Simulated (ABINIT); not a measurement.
Al2O3 (Corundum), treated twice.

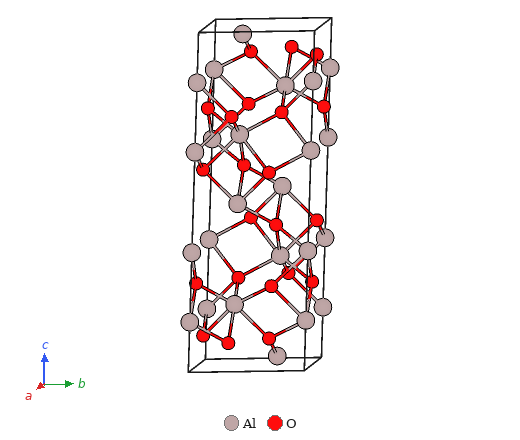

The structure (aluminium light grey, oxygen red). Some periodic images of atoms are drawn too.

```xyz
10
Lattice="2.3802 1.3742 4.3319 -2.3802 1.3742 4.3319 0.0000 -2.7485 4.3319" Properties=species:S:1:pos:R:3 pbc="T T T"
Al    0.0000    0.0000    4.5765
Al    0.0000    0.0000    1.9213
Al    0.0000    0.0000    8.4191
Al    0.0000    0.0000   11.0743
O    -0.9203    1.3742    7.5808
O    -0.7300   -1.4841    7.5808
O     1.6503    0.1099    7.5808
O     0.9203   -1.3742    5.4148
O     0.7300    1.4841    5.4148
O    -1.6503   -0.1099    5.4148
```

The cell and positions come from the Crystallography Open Database and are kept as given unless a step says otherwise.

The first (ABINIT, G0W0 on LDA, norm-conserving files, 2×2×2 mesh, 156 bands, screening to 106.1 eV, Godby-Needs plasmon pole) moved the gap on the mesh from 6.21 eV to 8.51 eV.

What gap does the second give (ABINIT, G0W0 on LDA, norm-conserving files, 2×2×2 mesh, 156 bands, screening to 106.1 eV, contour deformation)?

8.53 eV, that is +0.02 eV from the first. These two treatments agree here; that need not hold for other pole counts or grids.

The 2×2×2 mesh is coarse for this cell, which bears on the long-range parts of exchange and screening.

Wall times in the study that this comes from, which may hold more runs than are used here (ABINIT, LDA, Al2O3, 10 atoms, cutoff 36 Ha), on shared hosts:

| run | k-mesh | bands | screening cutoff | frequencies | hardware | wall time |
| --- | --- | --- | --- | --- | --- | --- |
| SCF | 6×6×6 | – | – | – | 8 MPI ranks of Intel Xeon 6975P-C (Granite Rapids) | 47 s |
| states at fixed density | 2×2×2 | 170 | – | – | 4 MPI ranks × 2 threads of Intel Xeon 6975P-C (Granite Rapids) | 46 s |
| screening | 2×2×2 | 156 | 3.9 Ha | plasmon pole | 8 MPI ranks of Intel Xeon 6975P-C (Granite Rapids) | 33 s |
| G0W0 self-energy | 2×2×2 | 156 | 3.9 Ha | plasmon pole | 8 MPI ranks of Intel Xeon 6975P-C (Granite Rapids) | 39 s |
| screening | 2×2×2 | 156 | 3.9 Ha | – | 8 MPI ranks of Intel Xeon 6975P-C (Granite Rapids) | 38 s |
| G0W0 self-energy | 2×2×2 | 156 | 3.9 Ha | contour deformation | 8 MPI ranks of Intel Xeon 6975P-C (Granite Rapids) | 25 s |

Each time is that of one step. Some steps read the files of earlier runs, which need not all be listed here.

[Paths, hosts, dates, memory and timing lines, banners, echoed tables and standing remarks are left out of the program output.]

[Logs are printed without paths, hosts, clocks, repeated set-up lines and the standing remarks that a program may print on its own settings, such as how far it seeks lower states.]

[Runs of the session that timed out or met a known fault of the program may be left out.]

[Hosts, paths, dates, database ids (printed as entryN), source tags and the programs' standing remarks are cut or masked in the printed files.]

[G0W0 gaps are taken among the corrected bands and points alone; a level outside them can change the order at an edge.]

[Where the unnamed code stands beside ABINIT at settings called matched, ABINIT's density can come from a denser mesh and the files from another edition; pairs whose starting gaps differed by over 0.03 eV were left out, so agreement reads better than it is.]
